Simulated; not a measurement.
**Single-point calculation of C$_{2}$H$_{3}$ClNSi**

- system: C$_{2}$H$_{3}$ClNSi, multiplicity 10
- method: UKS wPBEh/def2-TZVP

Some settings of this run were made unusual or wrong on purpose. The geometry comes from this level: PBE0-D4/def2-TZVP. Figures and captions count atoms from 1; the log counts them from 0 in places.

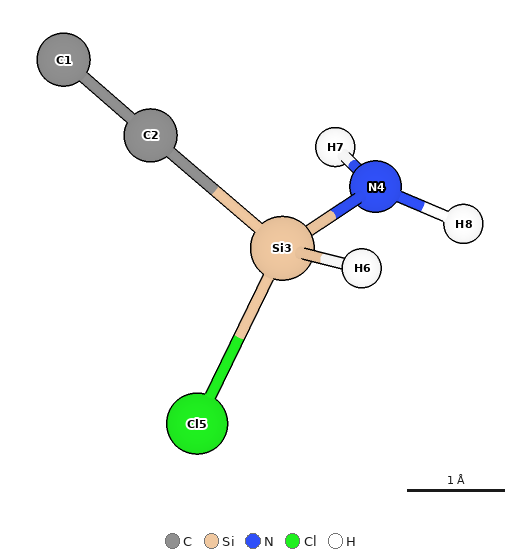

**Figure 1.** The input geometry (ball-and-stick view, seen at a tilt; atoms are numbered from 1 in the order of the input).

The input
```yaml
crystal:
  periodic: [false, false, false]
  atoms:
    - {symbol: C, position_ang: [2.448698, -0.587217, 1.393410]}
    - {symbol: C, position_ang: [1.422287, -0.157198, 0.914274]}
    - {symbol: Si, position_ang: [-0.129159, 0.478463, 0.200195]}
    - {symbol: N, position_ang: [-0.859462, -0.785888, -0.657302]}
    - {symbol: Cl, position_ang: [0.391047, 2.126369, -0.922336]}
    - {symbol: H, position_ang: [-1.053073, 0.964273, 1.241310]}
    - {symbol: H, position_ang: [-0.314324, -1.385760, -1.255155]}
    - {symbol: H, position_ang: [-1.813715, -0.710042, -0.970197]}
basis:
  gaussian: {orbitals: def2-TZVP, point_charges: [{charge: -1.00, position_ang: [4.987, 0.064, 0.789]}]}
magnetization: {spin_polarized: true, initial_magnetization: 9}
hamiltonian: {xc: {name: wPBEh}}
output: {forces: true}
```

Command:
```bash
dft run in.yaml --threads 4 --pin off --events-out ev --progress --plain --max-ram 10444MiB
```

Output
```
Functional definition: wPBEh
  name "wPBEh"
  cite "Heyd, Scuseria & Ernzerhof, J. Chem. Phys. 118, 8207 (2003) doi:10.1063/1.1564060"
  cite "Krukau, Vydrov, Izmaylov & Scuseria, J. Chem. Phys. 125, 224106 (2006) doi:10.1063/1.2404663"
  cite "Heyd & Scuseria, J. Chem. Phys. 120, 7274 (2004) doi:10.1063/1.1668634"
  cite "Ernzerhof & Perdew, J. Chem. Phys. 109, 3313 (1998) doi:10.1063/1.476928"
  cite "Perdew, Burke & Ernzerhof, Phys. Rev. Lett. 77, 3865 (1996) doi:10.1103/PhysRevLett.77.3865"
  parent pbe
  parameter a = 0.25
  parameter omega = 0.11/bohr
  exchange = wpbe_x - a*pbe_x_sr(omega) + a*exact_x_sr(omega)
  correlation = pbe_c
1183 factors; their error is unknown
82 factors; integrals over basis functions are off by at most 6.8e-7 eV
mean field evaluation 1: about -23951.7559 eV, gradient 6.4e1 eV
mean field evaluation 2: about -23584.4326 eV, gradient 2.4e2 eV
mean field evaluation 4: about -23974.2094 eV, gradient 2.3e1 eV
mean field evaluation 8: about -23978.5509 eV, gradient 2.2e0 eV
mean field evaluation 16: about -23978.6985 eV, gradient 2.4e-2 eV
mean field evaluation 32: about -23978.6986 eV, gradient 5.6e-5 eV
mean field evaluation 64: about -23978.6671 eV, gradient 4.7e-1 eV
mean field -23978.69857038 eV, -881.2009191157 hartree, gradient 1.1e-5 eV, S^2 24.764605; 8 other end points of the search recorded, 0 dependent functions left out
the calculation of the forces begins
reference -23978.69861720 eV, -881.2009208365 hartree; 31, 22 occupied and 154, 163 virtual orbitals, 1183 factors
Total energy: -23978.69861720 eV, -881.2009208365 hartree
Atom 0 at     2.448698    -0.587217     1.393410 Å, force    19.436116    -7.906844     8.759282 eV/Å
Atom 1 at     1.422287    -0.157198     0.914274 Å, force   -19.956488     8.820735    -9.442010 eV/Å
Atom 2 at    -0.129159     0.478463     0.200195 Å, force     1.942086    -0.273959     3.162067 eV/Å
Atom 3 at    -0.859462    -0.785888    -0.657302 Å, force    -0.761343    -1.925623    -0.897861 eV/Å
Atom 4 at     0.391047     2.126369    -0.922336 Å, force     2.007111     3.322206    -2.339436 eV/Å
Atom 5 at    -1.053073     0.964273     1.241310 Å, force    -1.159647     0.333924     2.550230 eV/Å
Atom 6 at    -0.314324    -1.385760    -1.255155 Å, force     1.343434    -2.216931    -1.443751 eV/Å
Atom 7 at    -1.813715    -0.710042    -0.970197 Å, force    -2.305517    -0.057080    -0.449527 eV/Å
Dipole moment:     1.198434     0.180278     0.424778 e Å
```

What the run reported

- outcome: converged
- total energy: −23978.6986 eV
- ⟨S²⟩: 24.765
- SCF solution under orbital rotations: stable
- largest force (length of the vector): 23.774 eV/Å
- dipole moment: 6.17 D
- hardware: 4 threads of Arm Neoverse V1, 23 GiB of memory available, shared host
- wall time: 12 s (CPU time 45 s)
- peak memory: 0.68 GiB

What went wrong

A setting was made wrong on purpose: spin. The run converged all the same; its numbers are those of the faulty input and shouldn't be used.
